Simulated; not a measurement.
# Rb₂CoF₆: which moments are parallel?

Rb₂CoF₆ in the tetragonal space group I4/mmm. Collinear spins, PBEsol+U. Arrows show the moments; their direction in space is only a way to draw them. Other atoms are drawn small. Thin lines mark a cell that repeats in the calculation.

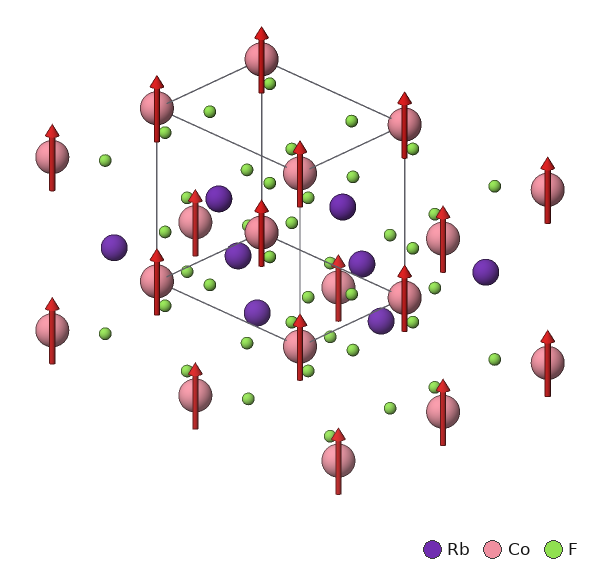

The Co atoms carry 0.87 μB each, as the program attributes them to the atoms. The cell that ran holds one such atom, so the moments of all Co atoms are parallel by construction. One run doesn't tell whether another order has a lower energy.

The run (SCF, PBEsol+U, spin-polarised, Rb2CoF6, 9 atoms, k-mesh 8×8×8, cutoff 420 eV) took 9.7 min on 8 threads of Arm Neoverse V1, shared host.
